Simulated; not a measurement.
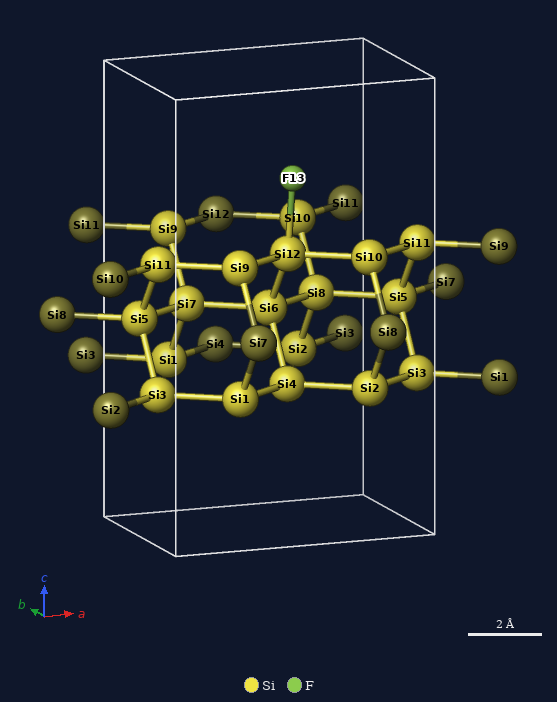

*The structure (ball-and-stick view of the cell of the calculation, with the vacuum cut short, seen slightly off an axis; neighbours outside the cell are drawn fainter; atoms are numbered from 1 in the order of the input).*

Near neighbours in the crystal (not all of them lie inside the picture): Si has 3 Si at 2.30 to 2.35 Å; Si has 4 Si at 2.31 to 2.32 Å; Si has 1 F at 2.23 Å and 3 Si at 2.30 to 2.31 Å; F has 1 Si at 2.23 Å.

**Run report: Si₁₂F, single-point calculation (part 1 of 2)**

The run: single-point calculation of Si₁₂F (slab, 13 atoms in the cell). Method and program: DFT PBE+D3(BJ), scalar-relativistic, plane waves, PAW, spin-polarised.

The structure derives from an entry of the Crystallography Open Database. Figures and captions count atoms from 1; the log counts them from 0 in places.

Input:
```yaml
crystal:
  lattice:
    - [7.6671881066, 0.0, 0.0]
    - [0.0, 5.4215207028, 0.0]
    - [0.0, 0.0, 20.6877892746]
  atoms:
    - { symbol: Si, position: [0.25, 0.0, 0.1933507707] }
    - { symbol: Si, position: [0.75, 0.0, 0.1933507707] }
    - { symbol: Si, position: [0.0, 0.25, 0.1933507707] }
    - { symbol: Si, position: [0.5, 0.25, 0.1933507707] }
    - { symbol: Si, position: [0.0, 0.5038916242, 0.2835650177] }
    - { symbol: Si, position: [0.5, 0.5038916242, 0.2835650177] }
    - { symbol: Si, position: [0.25, 0.7461083758, 0.2835650177] }
    - { symbol: Si, position: [0.75, 0.7461083758, 0.2835650177] }
    - { symbol: Si, position: [0.25, 0.0085912032, 0.3716099953] }
    - { symbol: Si, position: [0.75, 0.0085912032, 0.3716099953] }
    - { symbol: Si, position: [0.0, 0.2414087968, 0.3716099953] }
    - { symbol: Si, position: [0.5, 0.2414087968, 0.3716099953] }
    - { symbol: F, position: [0.5, 0.1752578699, 0.4779529192], spin: 1.0 }
basis:
  ecutwfc: 420
kpoints:
  mp_grid: { grid: [4, 5, 1] }
hamiltonian:
  xc: pbe
  dispersion: d3bj
scf:
  occupations: { method: gaussian, width: 0.05 }
output:
  forces: true
  eigenvalues: true
  populations: true
  write_density: true
  write_potential: true
  elf: true
  volumetric_format: npy
magnetization:
  spin_polarized: true
efield:
  axis: 3
  dipole_correction: true
  ramp_width: 0.04
```

Launched with:
```bash
dft run input.yaml --threads 2 --pin off --max-ram 6144MiB --backend cpu --events-out ev --progress --plain --runs-dir out
```

What the program printed:
```
Engine: dft, x86_64-unknown-linux-gnu
Pseudopotentials: kind: paw
Pseudopotential: Si, paw, valence charge 4, recommended cutoff 420 eV (normal), Si.paw
Pseudopotential: F, paw, valence charge 7, recommended cutoff 420 eV (normal), F.paw
Functional definition: PBE
  parameter kappa = 0.804
  parameter beta = 0.06672455060314922
  exchange = pbe_x(kappa = kappa, mu = beta*pi^2/3)
  correlation = pbe_c(beta = beta)
Crystal: 13 atoms, lattice volume = 859.946 Å³
Basis set: ecut = 420 eV, 16771 PW (Γ), exchange–correlation on 108×80×288 points (8 copies of the dense FFT grid, shifted against one another)
Bands: 41, of which v1, the nominal top of the filled ones, is band 28 counted from 1 (27 counted from 0)
Symmetry: 2 space group operations
k-points: 9 of 20 (time reversal used)
Non-local potential: Si, projectors of the file, l = 0: 2, l = 1: 2, l = 2: 2
Non-local potential: F, projectors of the file, l = 0: 2, l = 1: 2, l = 2: 1
PAW form: soft (Blöchl's): semilocal exchange-correlation on the pseudo side does not see the compensation charge
PAW one-centre angular grid: Si, 110 points (default); XC on 64 Gauss nodes
PAW one-centre angular grid: F, 110 points (default); XC on 64 Gauss nodes
Initial density: superposition of atomic densities (neutral atoms: chi_scale 0, normalization atom)
Starting moments: Σ|m| = 1 μB on 1 of 13 sites
Initial wavefunctions: pseudopotential atomic-orbital guess
Functional: x = pbe(κ = 0.804, μ = 0.2195149727645171), c = pbe(β = 0.06672455060314922)
SCF iter   1: F=—  HF=-8434.835850 eV  |F-HF|=—  |Δ(HF+E_count)|=         —  Δρ=2.46e-2 (↑1.20e-2 ↓2.46e-2)  dr2=1.11e1  dr2_m=1.06e0  M=0.050 μB ∫|m|=0.185 μB  β_m=0.30  ethr=3.10e-3  p=0.000 e·Å  D=4.37e-8 V/Å  ΔV_dip=-0.00 eV  dr2_dipole=7.20e-1  V_vac-E_F(+/−)=6.37/6.37 eV  ⟨swp⟩=9.0  Hψ=4469  notcnv=0  defer=15
efield: sawtooth ramp at fractional position 0.8157 (placed from the atoms, in the widest stretch of the axis that holds none; the zero of the levels goes with the place), width 0.0400; the density the first Hamiltonian is built on has a dipole p = 0.000 e·Å; the dipole correction subtracts the counter field D = 4.37e-8 V/Å, which shifts the + side's vacuum level by -0.00 eV against the − side's; the planar-averaged density in the ramp window peaks in size at 1.6e-7 e/Å³
preconditioner: auto → LDOS  [metal: Δε(μ)=0.042 eV  Ē_g=7.495 eV  σ=0.050 eV  W_gap=0.44  n_scr=80 (ndim 8)  ℏωp=9.2 eV  f_vac=0.580  D(μ)=11.09/eV (n_scr^D=54)]
spin=Collinear: LDOS preconditioning applied to the charge; magnetization (m = ρ↑ − ρ↓) channel mixes plain (no charge-response kernel on spin).
SCF iter   2: F=—  HF=-8433.223901 eV  |F-HF|=—  |Δ(HF+E_count)|=    1.61e0  Δρ=1.51e-2 (↑8.78e-3 ↓1.51e-2)  dr2=4.66e0  dr2_m=5.11e-1  M=0.072 μB ∫|m|=0.189 μB  β_m=0.30  ethr=3.10e-3  p=-0.105 e·Å  D=-2.20e-2 V/Å  ΔV_dip=0.46 eV  dr2_dipole=3.14e-1  V_vac-E_F(+/−)=6.48/6.02 eV  ⟨swp⟩=2.1  Hψ=1526  notcnv=0  defer=85  κ⁻¹=1.0e0(r=1)
SCF iter   3: F=—  HF=-8432.281685 eV  |F-HF|=—  |Δ(HF+E_count)|=   9.42e-1  Δρ=9.46e-3 (↑9.46e-3 ↓3.54e-3)  dr2=1.15e0  dr2_m=1.90e-1  M=0.153 μB ∫|m|=0.288 μB  β_m=0.30  ethr=3.10e-3  p=-0.317 e·Å  D=-6.67e-2 V/Å  ΔV_dip=1.38 eV  dr2_dipole=2.41e-2  V_vac-E_F(+/−)=6.76/5.38 eV  ⟨swp⟩=3.0  Hψ=1643  notcnv=0  defer=94  κ⁻¹=1.3e-2(r=2)
SCF iter   4: F=—  HF=-8432.264363 eV  |F-HF|=—  |Δ(HF+E_count)|=   1.73e-2  Δρ=5.70e-3 (↑5.70e-3 ↓4.25e-3)  dr2=5.29e-1  dr2_m=1.38e-1  M=0.113 μB ∫|m|=0.215 μB  β_m=0.30  ethr=2.10e-3  p=-0.310 e·Å  D=-6.52e-2 V/Å  ΔV_dip=1.35 eV  dr2_dipole=3.13e-5  V_vac-E_F(+/−)=6.75/5.40 eV  ⟨swp⟩=1.7  Hψ=917  notcnv=0  defer=94  κ⁻¹=1.1e-2(r=3)
SCF iter   5: F=—  HF=-8432.229760 eV  |F-HF|=—  |Δ(HF+E_count)|=   3.46e-2  Δρ=4.03e-3 (↑4.03e-3 ↓2.53e-3)  dr2=1.65e-1  dr2_m=7.66e-2  M=0.106 μB ∫|m|=0.195 μB  β_m=0.30  ethr=9.61e-4  p=-0.405 e·Å  D=-8.53e-2 V/Å  ΔV_dip=1.76 eV  dr2_dipole=1.82e-2  V_vac-E_F(+/−)=6.84/5.07 eV  ⟨swp⟩=3.8  Hψ=1284  notcnv=0  defer=94  κ⁻¹=5.7e-4(r=4)
SCF iter   6: F=—  HF=-8432.236498 eV  |F-HF|=—  |Δ(HF+E_count)|=   6.74e-3  Δρ=3.49e-3 (↑3.49e-3 ↓1.56e-3)  dr2=5.55e-2  dr2_m=4.84e-2  M=0.099 μB ∫|m|=0.171 μB  β_m=0.30  ethr=3.00e-4  p=-0.415 e·Å  D=-8.73e-2 V/Å  ΔV_dip=1.81 eV  dr2_dipole=5.15e-3  V_vac-E_F(+/−)=6.76/4.96 eV  ⟨swp⟩=2.7  Hψ=947  notcnv=0  defer=97  κ⁻¹=8.5e-5(r=5)
SCF iter   7: F=—  HF=-8432.237447 eV  |F-HF|=—  |Δ(HF+E_count)|=   9.49e-4  Δρ=2.02e-3 (↑2.02e-3 ↓1.98e-3)  dr2=3.55e-3  dr2_m=3.12e-2  M=0.094 μB ∫|m|=0.153 μB  β_m=0.30  ethr=1.01e-4  p=-0.413 e·Å  D=-8.68e-2 V/Å  ΔV_dip=1.80 eV  dr2_dipole=5.52e-5  V_vac-E_F(+/−)=6.72/4.93 eV  ⟨swp⟩=1.9  Hψ=1042  notcnv=0  defer=97  κ⁻¹=4.8e-5(r=6)
SCF iter   8: F=—  HF=-8432.242540 eV  |F-HF|=—  |Δ(HF+E_count)|=   5.09e-3  Δρ=1.60e-3 (↑1.60e-3 ↓1.55e-3)  dr2=8.79e-4  dr2_m=1.95e-2  M=0.094 μB ∫|m|=0.141 μB  β_m=0.66  ethr=6.45e-6  p=-0.416 e·Å  D=-8.74e-2 V/Å  ΔV_dip=1.81 eV  dr2_dipole=2.15e-6  V_vac-E_F(+/−)=6.70/4.89 eV  ⟨swp⟩=2.1  Hψ=1105  notcnv=0  defer=97
Mixer restart at iter 8: flushing history
spin-set hold released at iteration 8 (site moments contracting): the magnetisation degrees of freedom join the quasi-Newton model from the next iteration; the mixer history was flushed
SCF iter   9: F=—  HF=-8432.246479 eV  |F-HF|=—  |Δ(HF+E_count)|=   3.94e-3  Δρ=7.68e-4 (↑7.67e-4 ↓7.68e-4)  dr2=6.26e-4  dr2_m=4.59e-3  M=0.100 μB ∫|m|=0.132 μB  β_m=0.46  ethr=1.60e-6  p=-0.417 e·Å  D=-8.77e-2 V/Å  ΔV_dip=1.81 eV  dr2_dipole=5.28e-7  V_vac-E_F(+/−)=6.70/4.88 eV  ⟨swp⟩=2.0  Hψ=1091  notcnv=0  defer=97
density mixer auto → msr1: a metal under ldos (density of states about μ 0.87 of a free-electron gas's, 80 screened modes)
SCF iter  10: F=—  HF=-8432.248790 eV  |F-HF|=—  |Δ(HF+E_count)|=   2.31e-3  Δρ=1.21e-4 (↑1.21e-4 ↓1.05e-4)  dr2=2.80e-4  dr2_m=7.95e-5  M=0.114 μB ∫|m|=0.127 μB  β_m=0.73  ethr=1.14e-6  p=-0.419 e·Å  D=-8.83e-2 V/Å  ΔV_dip=1.83 eV  dr2_dipole=1.67e-6  V_vac-E_F(+/−)=6.70/4.87 eV  ⟨swp⟩=2.6  Hψ=1206  notcnv=0  defer=97
SCF iter  11: F=—  HF=-8432.250017 eV  |F-HF|=—  |Δ(HF+E_count)|=   1.23e-3  Δρ=5.97e-5 (↑5.97e-5 ↓4.23e-5)  dr2=6.83e-5  dr2_m=1.67e-5  M=0.145 μB ∫|m|=0.147 μB  β_m=0.86  ethr=5.09e-7  p=-0.423 e·Å  D=-8.89e-2 V/Å  ΔV_dip=1.84 eV  dr2_dipole=7.10e-6  V_vac-E_F(+/−)=6.70/4.86 eV  ⟨swp⟩=2.9  Hψ=1231  notcnv=0  defer=97
SCF iter  12: F=—  HF=-8432.250157 eV  |F-HF|=—  |Δ(HF+E_count)|=   1.39e-4  Δρ=5.40e-5 (↑5.40e-5 ↓4.39e-5)  dr2=2.30e-5  dr2_m=1.68e-5  M=0.171 μB ∫|m|=0.174 μB  β_m=0.93  ethr=1.24e-7  p=-0.423 e·Å  D=-8.90e-2 V/Å  ΔV_dip=1.84 eV  dr2_dipole=1.46e-6  V_vac-E_F(+/−)=6.70/4.86 eV  ⟨swp⟩=2.0  Hψ=1115  notcnv=0  defer=97
SCF iter  13: F=—  HF=-8432.250293 eV  |F-HF|=—  |Δ(HF+E_count)|=   1.36e-4  Δρ=6.02e-5 (↑6.02e-5 ↓5.30e-5)  dr2=1.38e-5  dr2_m=2.30e-5  M=0.214 μB ∫|m|=0.217 μB  β_m=0.97  ethr=4.18e-8  p=-0.423 e·Å  D=-8.91e-2 V/Å  ΔV_dip=1.84 eV  dr2_dipole=4.56e-7  V_vac-E_F(+/−)=6.70/4.85 eV  ⟨swp⟩=2.9  Hψ=1196  notcnv=0  defer=97
SCF iter  14: F=—  HF=-8432.250462 eV  |F-HF|=—  |Δ(HF+E_count)|=   1.69e-4  Δρ=6.09e-5 (↑6.02e-5 ↓6.09e-5)  dr2=4.34e-6  dr2_m=2.86e-5  M=0.258 μB ∫|m|=0.262 μB  β_m=0.98  ethr=2.50e-8  p=-0.423 e·Å  D=-8.91e-2 V/Å  ΔV_dip=1.84 eV  dr2_dipole=2.18e-7  V_vac-E_F(+/−)=6.70/4.85 eV  ⟨swp⟩=3.6  Hψ=1565  notcnv=0  defer=97
SCF iter  15: F=-8432.251006 eV  HF=-8432.250935 eV  |F-HF|=7.07e-5  |Δ(HF+E_count)|=   4.73e-4  Δρ=6.56e-5 (↑6.30e-5 ↓6.56e-5)  dr2=1.28e-5  dr2_m=3.17e-5  M=0.362 μB ∫|m|=0.368 μB  β_m=0.55  ethr=7.89e-9  p=-0.423 e·Å  D=-8.91e-2 V/Å  ΔV_dip=1.84 eV  dr2_dipole=1.87e-6  V_vac-E_F(+/−)=6.70/4.85 eV  ⟨swp⟩=4.4  Hψ=1897  notcnv=0  defer=97
SCF iter  16: F=-8432.251394 eV  HF=-8432.251360 eV  |F-HF|=3.39e-5  |Δ(HF+E_count)|=   4.25e-4  Δρ=5.08e-5 (↑4.84e-5 ↓5.08e-5)  dr2=1.78e-5  dr2_m=1.83e-5  M=0.453 μB ∫|m|=0.461 μB  β_m=0.83  ethr=7.89e-9  p=-0.424 e·Å  D=-8.91e-2 V/Å  ΔV_dip=1.84 eV  dr2_dipole=1.51e-6  V_vac-E_F(+/−)=6.70/4.85 eV  ⟨swp⟩=4.2  Hψ=1863  notcnv=0  defer=97
SCF iter  17: F=-8432.251595 eV  HF=-8432.251592 eV  |F-HF|=3.25e-6  |Δ(HF+E_count)|=   2.32e-4  Δρ=3.09e-5 (↑2.43e-5 ↓3.09e-5)  dr2=1.43e-5  dr2_m=5.14e-6  M=0.521 μB ∫|m|=0.532 μB  β_m=0.91  ethr=7.89e-9  p=-0.424 e·Å  D=-8.92e-2 V/Å  ΔV_dip=1.85 eV  dr2_dipole=5.75e-7  V_vac-E_F(+/−)=6.70/4.85 eV  ⟨swp⟩=4.0  Hψ=1709  notcnv=0  defer=100
SCF iter  18: F=-8432.251545 eV  HF=-8432.251518 eV  |F-HF|=2.68e-5  |Δ(HF+E_count)|=   7.38e-5  Δρ=3.99e-5 (↑3.99e-5 ↓3.82e-5)  dr2=2.33e-6  dr2_m=1.17e-5  M=0.491 μB ∫|m|=0.501 μB  β_m=0.91  ethr=7.89e-9  p=-0.424 e·Å  D=-8.92e-2 V/Å  ΔV_dip=1.85 eV  dr2_dipole=2.88e-8  V_vac-E_F(+/−)=6.70/4.85 eV  ⟨swp⟩=3.1  Hψ=1592  notcnv=0  defer=100  recentre
SCF iter  19: F=-8432.251658 eV  HF=-8432.251658 eV  |F-HF|=2.14e-7  |Δ(HF+E_count)|=   1.40e-4  Δρ=2.10e-5 (↑1.18e-5 ↓2.10e-5)  dr2=6.30e-6  dr2_m=1.90e-6  M=0.575 μB ∫|m|=0.588 μB  β_m=0.96  ethr=4.24e-9  p=-0.424 e·Å  D=-8.93e-2 V/Å  ΔV_dip=1.85 eV  dr2_dipole=3.10e-8  V_vac-E_F(+/−)=6.69/4.85 eV  ⟨swp⟩=4.0  Hψ=2017  notcnv=0  defer=100
SCF iter  20: F=-8432.251666 eV  HF=-8432.251664 eV  |F-HF|=1.38e-6  |Δ(HF+E_count)|=   6.67e-6  Δρ=1.05e-5 (↑1.05e-5 ↓9.88e-6)  dr2=7.12e-7  dr2_m=7.47e-7  M=0.554 μB ∫|m|=0.566 μB  β_m=0.96  ethr=4.24e-9  p=-0.424 e·Å  D=-8.93e-2 V/Å  ΔV_dip=1.85 eV  dr2_dipole=2.47e-8  V_vac-E_F(+/−)=6.69/4.85 eV  ⟨swp⟩=3.2  Hψ=1608  notcnv=0  defer=100
SCF iter  21: F=-8432.251672 eV  HF=-8432.251671 eV  |F-HF|=5.92e-7  |Δ(HF+E_count)|=   6.51e-6  Δρ=6.76e-6 (↑6.76e-6 ↓5.65e-6)  dr2=2.17e-7  dr2_m=2.78e-7  M=0.561 μB ∫|m|=0.574 μB  β_m=0.98  ethr=1.29e-9  p=-0.424 e·Å  D=-8.93e-2 V/Å  ΔV_dip=1.85 eV  dr2_dipole=2.36e-12  V_vac-E_F(+/−)=6.69/4.85 eV  ⟨swp⟩=3.1  Hψ=1558  notcnv=0  defer=100
SCF iter  22: F=-8432.251674 eV  HF=-8432.251674 eV  |F-HF|=8.21e-8  |Δ(HF+E_count)|=   3.10e-6  Δρ=2.34e-6 (↑2.34e-6 ↓2.31e-6)  dr2=7.31e-8  dr2_m=2.92e-8  M=0.570 μB ∫|m|=0.583 μB  β_m=0.98  ethr=1.82e-10  p=-0.424 e·Å  D=-8.93e-2 V/Å  ΔV_dip=1.85 eV  dr2_dipole=1.33e-10  V_vac-E_F(+/−)=6.69/4.85 eV  ⟨swp⟩=26.1  Hψ=8506  notcnv=0
SCF iter  23: F=-8432.251674 eV  HF=-8432.251674 eV  |F-HF|=2.43e-8  |Δ(HF+E_count)|=   3.44e-7  Δρ=1.10e-6 (↑1.03e-6 ↓1.10e-6)  dr2=2.61e-8  dr2_m=4.53e-9  M=0.571 μB ∫|m|=0.584 μB  β_m=0.93  ethr=1.33e-10  p=-0.424 e·Å  D=-8.93e-2 V/Å  ΔV_dip=1.85 eV  dr2_dipole=1.12e-9  V_vac-E_F(+/−)=6.69/4.85 eV  ⟨swp⟩=12.4  Hψ=5744  notcnv=0
SCF iter  24: F=-8432.251675 eV  HF=-8432.251675 eV  |F-HF|=5.43e-9  |Δ(HF+E_count)|=   7.37e-8  Δρ=4.53e-7 (↑4.53e-7 ↓4.28e-7)  dr2=2.99e-9  dr2_m=1.17e-9  M=0.571 μB ∫|m|=0.584 μB  β_m=0.96  ethr=4.74e-11  p=-0.424 e·Å  D=-8.93e-2 V/Å  ΔV_dip=1.85 eV  dr2_dipole=8.71e-11  V_vac-E_F(+/−)=6.69/4.85 eV  ⟨swp⟩=13.9  Hψ=5884  notcnv=0
SCF iter  25: F=-8432.251675 eV  HF=-8432.251675 eV  |F-HF|=1.37e-9  |Δ(HF+E_count)|=   1.23e-8  Δρ=2.04e-7 (↑1.38e-7 ↓2.04e-7)  dr2=7.59e-10  dr2_m=1.21e-10  M=0.571 μB ∫|m|=0.584 μB  β_m=0.90  ethr=5.44e-12  p=-0.424 e·Å  D=-8.93e-2 V/Å  ΔV_dip=1.85 eV  dr2_dipole=3.20e-11  V_vac-E_F(+/−)=6.69/4.85 eV  ⟨swp⟩=9.5  Hψ=4512  notcnv=0
SCF iter  26: F=-8432.251675 eV  HF=-8432.251675 eV  |F-HF|=8.73e-11  |Δ(HF+E_count)|=   2.47e-9  Δρ=5.84e-8 (↑4.18e-8 ↓5.84e-8)  dr2=1.01e-10  dr2_m=1.31e-11  M=0.572 μB ∫|m|=0.584 μB  ethr=1.38e-12  p=-0.424 e·Å  D=-8.93e-2 V/Å  ΔV_dip=1.85 eV  dr2_dipole=1.33e-11  V_vac-E_F(+/−)=6.69/4.85 eV  ⟨swp⟩=8.4  Hψ=4234  notcnv=0
SCF 1 converged in 26 iterations: F = -8432.251675 eV  dr2 = 1.01e-10
  greatest PAW one-centre occupation: 0.932 electrons in one spin orbital (limit 2), on the F atom at site 12 (counted from 0), in its partial waves of l = 0
```

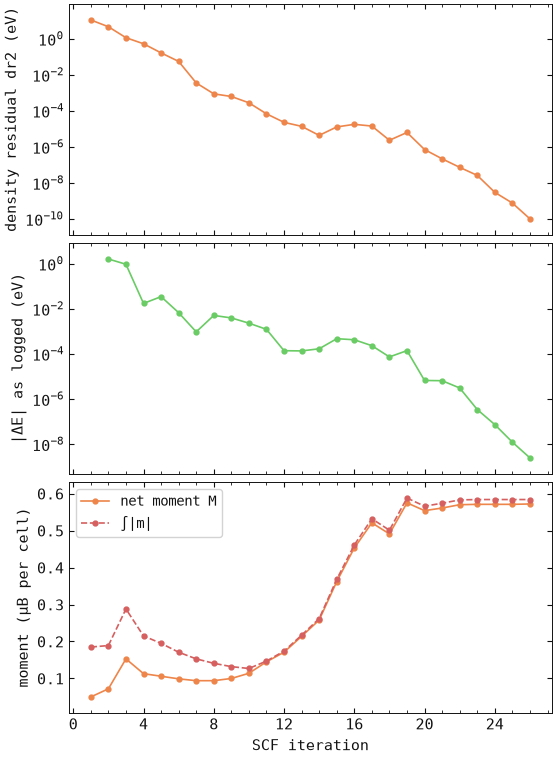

*Convergence of the self-consistent field: density residual dr2, size of the energy change and magnetic moment against the SCF iteration.*

The residual falls unevenly and jumps up by a factor of two or more 2 times on the way down. The net moment goes from 0.1 to 0.6 μB per cell.

Cost: the PBE+D3(BJ) single point behind this (13 atoms in its input) took 32 s on 2 threads of AMD EPYC 9R45 (Zen 5), with a peak memory of 1.3 GiB. The host was shared, and the program was a development build.
